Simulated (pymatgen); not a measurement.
# Solving a cubic structure from its powder pattern

Silver, with a density of 10.51 g/cm³, gives this powder pattern with X-rays of 0.6887 Å. What is its structure?

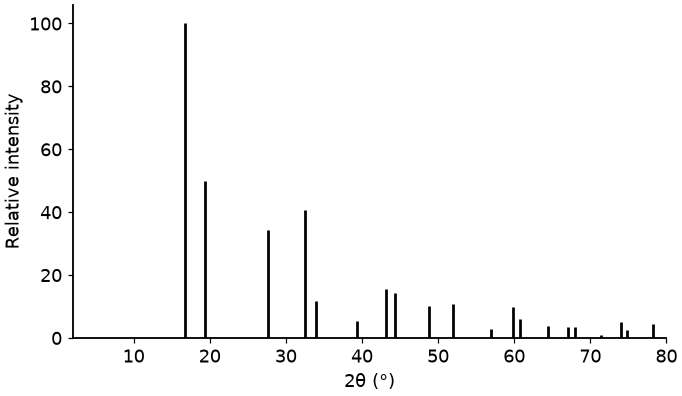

## Solution

1. With X-rays of 0.6887 Å the first seven lines stand at 2θ = 16.79°, 19.41°, 27.58°, 32.47°, 33.95°, 39.41° and 43.11°. Their sin² θ stand to each other as 3, 4, 8, 11, 12, 16 and 19, sums of three squares. Only lines with all indices odd or all even occur, so the lattice is face-centred cubic, with a = 4.085 Å.
2. An atom weighs 107.9 g/mol. With the density of 10.51 g/cm³ the cell holds ρa³N_A/M = 4.00 of them, so four.
3. Four atoms a cell is one on each lattice point, so nothing is left to place.

Silver is face-centred cubic, space group Fm3̄m, a = 4.085 Å. Each atom has twelve neighbours at a/√2 = 2.89 Å. (The pattern is a simulation.)

The run (pymatgen, X-ray powder pattern, Ag) took 2.6 s on 1 thread of Arm Neoverse N1, shared host.
